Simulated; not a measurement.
**Run report: Cu3Sn, single-point calculation**

Cu3Sn (P6₃/mmc, 8 atoms in the cell), computed with DFT PBEsol, scalar-relativistic, plane waves, PAW, PAW set soft_1, no spin polarisation.

The structure derives from a Materials Project entry. Figures and captions count atoms from 1; the log counts them from 0 in places.

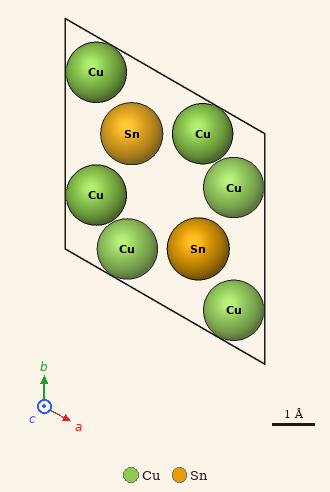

Figure 1. The structure (spheres-only view of the cell of the calculation, along the c axis).

Key numbers:

```tsv
quantity	value
outcome	converged
space group (tolerance 0.01 Å)	P6₃/mmc (194)
electrons treated	142
free energy	−51432.4708 eV
Fermi energy	15.805 eV
gap on the k-point mesh	none (metallic)
pressure	−2.85 GPa
largest force (length of the vector)	0.131 eV/Å
hardware	4 threads of Arm Neoverse N1, 98 GiB of memory available, shared host
wall time	45 s (CPU time 2.9 min)
peak memory	1 GiB
```

Remarks:

Warnings of the run: the PAW datasets were made with another functional.

Input:
```yaml
crystal:
  lattice:
    - [5.6046912688, 0.0, 0.0]
    - [-2.8023456344, 4.8538050192, 0.0]
    - [0.0, 0.0, 4.174374057]
  atoms:
    - { symbol: Cu, position: [0.155752779, 0.844247221, 0.75] }
    - { symbol: Cu, position: [0.311505558, 0.155752779, 0.25] }
    - { symbol: Cu, position: [0.844247221, 0.688494442, 0.25] }
    - { symbol: Cu, position: [0.155752779, 0.311505558, 0.75] }
    - { symbol: Cu, position: [0.688494442, 0.844247221, 0.75] }
    - { symbol: Cu, position: [0.844247221, 0.155752779, 0.25] }
    - { symbol: Sn, position: [0.3333333333, 0.6666666667, 0.25] }
    - { symbol: Sn, position: [0.6666666667, 0.3333333333, 0.75] }
basis:
  ecutwfc: 520.0
kpoints:
  mp_grid: { grid: [9, 9, 10] }
hamiltonian:
  xc: pbesol
  pseudopotentials: { kind: paw, paw: { folder: soft_1 } }
scf:
  occupations: { method: gaussian, width: 0.15 }
output:
  forces: true
  stress: true
  eigenvalues: true
  write_density: true
  write_potential: true
  elf: true
  volumetric_format: npy
```

Command:
```bash
dft run input.yaml --threads 4 --pin off --max-ram 8192MiB --backend cpu --events-out ev --progress --plain --runs-dir out
```

What the program printed:
```
Warning: [file] the record states the generating functional pbe (its physics header spells it `PBE`), which answers neither for hamiltonian.xc's functional nor for the pbesol family's — results may be inconsistent (PPs are generated against a specific XC)
Warning: [file] the record states the generating functional pbe (its physics header spells it `PBE`), which answers neither for hamiltonian.xc's functional nor for the pbesol family's — results may be inconsistent (PPs are generated against a specific XC)
Engine: dft, aarch64-unknown-linux-gnu
Pseudopotentials: kind: paw
Pseudopotential: Cu, paw, valence charge 19, recommended cutoff 420 eV (normal), [file]
Pseudopotential: Sn, paw, valence charge 14, recommended cutoff 420 eV (normal), [file]
Functional definition: PBEsol
  exchange = pbesol_x
  correlation = pbesol_c
Crystal: 8 atoms, lattice volume = 113.560 Å³
Basis set: ecut = 520 eV, 3063 PW (Γ), exchange–correlation on 90×90×64 points (8 copies of the dense FFT grid, shifted against one another)
Bands: 86, of which v1, the nominal top of the filled ones, is band 71 counted from 1 (70 counted from 0)
Symmetry: 24 space group operations
Space group: P63/mmc (ITA 194), of the structure as read, at distance tolerance 4.8e-5 Å
k-points: 72 of 810
Non-local potential: Cu, projectors of the file, l = 0: 3, l = 1: 2, l = 2: 3, l = 3: 1
Non-local potential: Sn, projectors of the file, l = 0: 2, l = 1: 2, l = 2: 2, l = 3: 1
PAW form: soft (Blöchl's): semilocal exchange-correlation on the pseudo side does not see the compensation charge
PAW frozen core: Cu, regenerated for the run's functional, and the local potential with it (the file was generated under x = pbe(κ = 0.804, μ = 0.2195149727645171), c = pbe(β = 0.06672455060314922))
PAW frozen core: Sn, regenerated for the run's functional, and the local potential with it (the file was generated under x = pbe(κ = 0.804, μ = 0.2195149727645171), c = pbe(β = 0.06672455060314922))
PAW one-centre angular grid: Cu, 590 points (default); XC on 64 Gauss nodes
PAW one-centre angular grid: Sn, 590 points (default); XC on 64 Gauss nodes
Initial density: superposition of atomic densities (chi_scale 0.1, normalization cell, long waves kept (reshape's long-wave potential 0.00 eV rms))
Initial wavefunctions: pseudopotential atomic-orbital guess
Functional: x = pbesol(κ = 0.804, μ = 0.12345679012345678), c = pbesol(β = 0.046)
SCF iter   1: F=—  HF=-51438.731944 eV  |F-HF|=—  |Δ(HF+E_count)|=         —  Δρ=2.32e-1  dr2=3.88e1  ethr=3.10e-3  ⟨swp⟩=5.4  Hψ=22465  notcnv=0  defer=72
preconditioner: auto → Kerker (q_TF=auto, 2.832 Å⁻¹)  [metal: Δε(μ)=0.037 eV  Ē_g=12.205 eV  σ=0.150 eV  W_gap=0.14  n_scr=44 (ndim 8)  ℏωp=33.8 eV  f_vac=0.000  D(μ)=2.98/eV (n_scr^D=20)]
SCF iter   2: F=—  HF=-51433.642713 eV  |F-HF|=—  |Δ(HF+E_count)|=    5.09e0  Δρ=6.37e-2  dr2=3.86e0  ethr=3.10e-3  ⟨swp⟩=2.0  Hψ=12339  notcnv=0  defer=548
SCF iter   3: F=—  HF=-51432.707565 eV  |F-HF|=—  |Δ(HF+E_count)|=   9.35e-1  Δρ=4.05e-2  dr2=1.65e0  ethr=2.72e-3  ⟨swp⟩=2.0  Hψ=7614  notcnv=0  defer=559
SCF iter   4: F=—  HF=-51432.411876 eV  |F-HF|=—  |Δ(HF+E_count)|=   2.96e-1  Δρ=7.88e-3  dr2=7.09e-2  ethr=1.16e-3  ⟨swp⟩=2.0  Hψ=8390  notcnv=0  defer=559
SCF iter   5: F=—  HF=-51432.468233 eV  |F-HF|=—  |Δ(HF+E_count)|=   5.64e-2  Δρ=1.61e-3  dr2=1.26e-3  ethr=4.99e-5  ⟨swp⟩=2.0  Hψ=10200  notcnv=0  defer=555
SCF iter   6: F=—  HF=-51432.470842 eV  |F-HF|=—  |Δ(HF+E_count)|=   2.61e-3  Δρ=5.47e-4  dr2=2.13e-4  ethr=8.90e-7  ⟨swp⟩=2.0  Hψ=10760  notcnv=0  defer=555
SCF iter   7: F=—  HF=-51432.470833 eV  |F-HF|=—  |Δ(HF+E_count)|=   8.16e-6  Δρ=1.22e-4  dr2=3.40e-5  ethr=1.50e-7  ⟨swp⟩=2.0  Hψ=10760  notcnv=0  defer=555
SCF iter   8: F=—  HF=-51432.470813 eV  |F-HF|=—  |Δ(HF+E_count)|=   2.02e-5  Δρ=3.33e-5  dr2=3.27e-6  ethr=2.40e-8  ⟨swp⟩=2.0  Hψ=8175  notcnv=0  defer=555
SCF iter   9: F=—  HF=-51432.470812 eV  |F-HF|=—  |Δ(HF+E_count)|=   1.17e-6  Δρ=1.11e-5  dr2=1.79e-7  ethr=2.30e-9  ⟨swp⟩=2.0  Hψ=8354  notcnv=0  defer=555
SCF iter  10: F=-51432.470812 eV  HF=-51432.470812 eV  |F-HF|=1.51e-8  |Δ(HF+E_count)|=   3.46e-8  Δρ=2.08e-6  dr2=3.94e-9  ethr=7.04e-11  ⟨swp⟩=14.3  Hψ=47154  notcnv=0
SCF 1 converged in 10 iterations: F = -51432.470812 eV  dr2 = 3.94e-9
  greatest PAW one-centre occupation: 1.000 electrons in one spin orbital (limit 2), on the Cu atom at site 5 (counted from 0), in its partial waves of l = 0
```

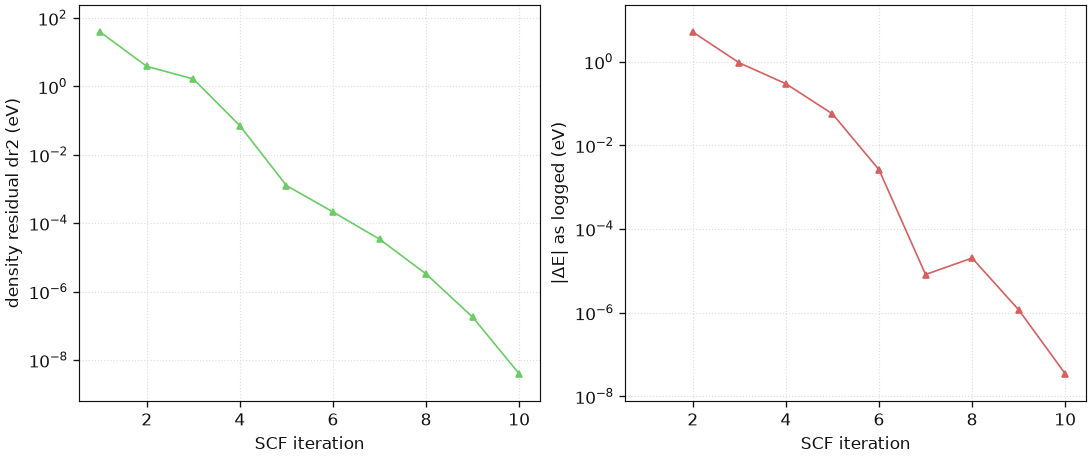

Figure 2. Convergence of the self-consistent field: density residual dr2 and size of the energy change against the SCF iteration. The residual falls at every step.

```
SCF converged after 10 iterations
Free energy (F): -51432.470812 eV
Harris-Foulkes:  -51432.470812 eV  (|F-HF|=1.51e-8)
Internal energy: -51432.448573 eV  (E = F + TS)
E sigma→0 (E₀):  -51432.459692 eV
Entropy (-TS):   -0.022239 eV (-2.780 meV/atom)
Fermi energy:    15.805410 eV
--- Per-component energies (eV) ---
  E_band       = -2325.557778
  E_kinetic    = 1909.097900
  E_local      = -30928.232246  (includes V_loc(G=0)·N_el)
  E_nonlocal   = 5658.140385
  E_hartree    = 13418.746479
  E_xc         = -661.792739
  E_vxc        = -695.597103  (∫ρ·V_xc dr)
  E_paw        = -19275.677399  (= ΣΔE_a)
  E_vpaw       = -5106.462290  (= ΣTr[D̂ρ^β])
  E_aug_tail   = 0.002289  (compensation charges beyond the density's cutoff)
  E_ewald      = -21554.540137
  E_core_change = 1.806895  (= ΣΔE_core)
  E_smearing   = -0.022239  (= −TS)
  E_closure    = -0.000000  (closes the sum)
  Σ components = -51432.470812   (vs F -51432.470812, Δ=0.00e0)
--- Forces (eV/Å), atoms counted from 1 ---
  atom   1  Cu    -0.11351245     0.06553644     0.00000000
  atom   2  Cu    -0.11351245    -0.06553644     0.00000000
  atom   3  Cu     0.00000000     0.13107288     0.00000000
  atom   4  Cu    -0.00000000    -0.13107288     0.00000000
  atom   5  Cu     0.11351245     0.06553644     0.00000000
  atom   6  Cu     0.11351245    -0.06553644     0.00000000
  atom   7  Sn    -0.00000000    -0.00000000     0.00000000
  atom   8  Sn     0.00000000     0.00000000     0.00000000
  max |Σ_I F_I| component: 2.78e-17 eV/Å
--- Stress (GPa, compression-positive) ---
       -4.019910       0.000000       0.000000
        0.000000      -4.019910       0.000000
        0.000000       0.000000      -0.513437
  P = ⅓ Tr σ = -2.8511 GPa (-28.511 kbar)
--- Band table (eV; the first three rows and the last of 72) ---
  k-point 0: bands = ["-96.7929", "-96.7879", "-96.7879", "-96.7844", "-96.7837", "-96.7837", "-54.3719", "-54.3524", "-54.3524", "-54.3311", "-54.3311", "-54.3247", "-54.3226", "-54.3226", "-54.3204", "-54.3204", "-54.3195", "-54.3072", "-54.3052", "-54.3003", "-54.2822", "-54.2822", "-54.2793", "-54.2793", "-5.6588", "-5.6540", "-5.6540", "-5.6444", "-5.6444", "-5.6377", "-5.6377", "-5.6306", "-5.6148", "-5.6148", "4.4301", "8.1222", "10.6757", "10.6757", "10.9697", "10.9697", "11.1036", "11.1296", "11.4177", "11.6319", "11.6319", "11.9447", "11.9447", "12.1025", "12.1755", "12.4300", "12.4633", "12.4633", "12.6541", "12.6541", "13.0375", "13.0375", "13.1026", "13.1026", "13.1201", "13.1201", "13.1801", "13.1801", "13.3618", "13.4745", "13.5929", "13.6120", "13.7662", "13.9469", "14.1076", "14.1076", "14.7844", "14.7844", "17.3263", "19.0962", "20.6495", "20.6495", "21.2633", "21.2633", "21.6191", "21.8704", "23.3004", "23.3938", "23.3938", "23.6231", "23.6231", "23.6617"]
  k-point 1: bands = ["-96.7927", "-96.7878", "-96.7878", "-96.7846", "-96.7838", "-96.7838", "-54.3706", "-54.3535", "-54.3535", "-54.3291", "-54.3291", "-54.3285", "-54.3285", "-54.3241", "-54.3206", "-54.3154", "-54.3154", "-54.3074", "-54.3053", "-54.3009", "-54.2822", "-54.2822", "-54.2794", "-54.2794", "-5.6574", "-5.6574", "-5.6558", "-5.6464", "-5.6464", "-5.6341", "-5.6341", "-5.6290", "-5.6143", "-5.6143", "4.5170", "8.1061", "10.7379", "10.7379", "10.9928", "10.9928", "11.0104", "11.1411", "11.3204", "11.6548", "11.6548", "11.9469", "11.9469", "12.0537", "12.2066", "12.5280", "12.5280", "12.6192", "12.6419", "12.6419", "12.9952", "13.0030", "13.0030", "13.0237", "13.0237", "13.1672", "13.1672", "13.2043", "13.2043", "13.4776", "13.5766", "13.6088", "13.7162", "13.9650", "14.0707", "14.0707", "14.7775", "14.7775", "17.9938", "18.3393", "20.1033", "20.1033", "20.5251", "20.5251", "20.9148", "22.5888", "23.4656", "23.4656", "24.2898", "24.4207", "24.4352", "24.4352"]
  k-point 2: bands = ["-96.7920", "-96.7875", "-96.7875", "-96.7852", "-96.7841", "-96.7841", "-54.3668", "-54.3553", "-54.3553", "-54.3357", "-54.3357", "-54.3243", "-54.3243", "-54.3239", "-54.3224", "-54.3109", "-54.3109", "-54.3076", "-54.3055", "-54.3026", "-54.2821", "-54.2821", "-54.2797", "-54.2797", "-5.6630", "-5.6630", "-5.6513", "-5.6513", "-5.6478", "-5.6276", "-5.6276", "-5.6248", "-5.6131", "-5.6131", "4.7759", "8.0146", "10.7957", "10.8187", "10.9097", "10.9097", "11.0578", "11.0578", "11.3532", "11.7212", "11.7212", "11.9578", "11.9578", "12.0244", "12.2983", "12.5315", "12.5974", "12.5974", "12.6936", "12.6936", "12.9135", "12.9135", "12.9580", "12.9803", "12.9803", "13.1551", "13.1551", "13.2711", "13.2711", "13.4843", "13.5563", "13.5782", "13.5996", "13.9574", "13.9574", "13.9743", "14.7433", "14.7433", "17.1916", "18.9862", "19.1330", "19.1330", "19.3931", "19.3931", "20.1733", "23.8361", "23.8361", "24.3829", "24.6746", "25.9323", "25.9323", "26.1282"]
  k-point 71: bands = ["-96.7883", "-96.7883", "-96.7861", "-96.7861", "-96.7858", "-96.7858", "-54.3528", "-54.3528", "-54.3521", "-54.3521", "-54.3440", "-54.3440", "-54.3146", "-54.3146", "-54.3097", "-54.3097", "-54.3085", "-54.3085", "-54.3025", "-54.3025", "-54.2863", "-54.2863", "-54.2821", "-54.2821", "-5.6530", "-5.6530", "-5.6446", "-5.6446", "-5.6360", "-5.6360", "-5.6253", "-5.6253", "-5.6150", "-5.6150", "7.3263", "7.3263", "9.3213", "9.3213", "10.0012", "10.0012", "11.3713", "11.3713", "11.7530", "11.7530", "11.8903", "11.8903", "12.0081", "12.0081", "12.1719", "12.1719", "12.3723", "12.3723", "12.5092", "12.5092", "12.6482", "12.6482", "13.0468", "13.0468", "13.0573", "13.0573", "13.2419", "13.2419", "13.2450", "13.2450", "13.3884", "13.3884", "13.5540", "13.5540", "13.7535", "13.7535", "16.4937", "16.4937", "18.1604", "18.1604", "18.2083", "18.2083", "22.9889", "22.9889", "23.0937", "23.0937", "23.4086", "23.4086", "24.4345", "24.4345", "24.9446", "24.9446"]
```

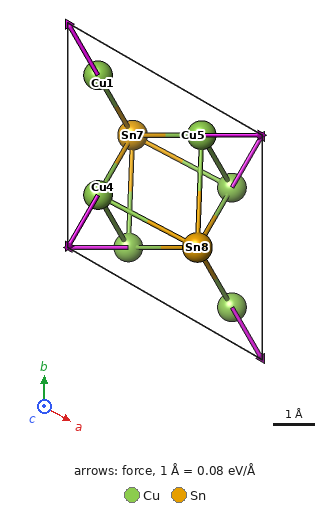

Figure 3. Forces on the atoms as pink arrows (ball-and-stick view of the cell of the calculation, along the c axis; atoms are numbered from 1 in the order of the input). The largest act on all 6 Cu atoms (0.13 eV/Å). The geometry is not a stationary point of this energy.

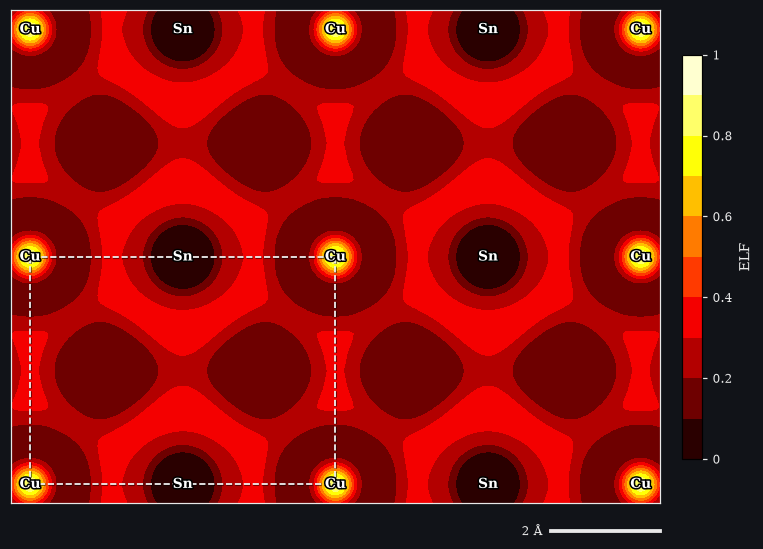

Figure 4. Electron localisation function on the (100) plane of the conventional cell. The section cuts through Cu and Sn sites. Cu–Sn (2.80 Å): the ELF is about 0.30 at the midpoint (no shared electron pair). The strong features right at Cu lie inside the PAW spheres (semicore, d or f shells) and say nothing about bonding. In a PAW calculation such maps are meaningful between the atoms, not at the nuclei.
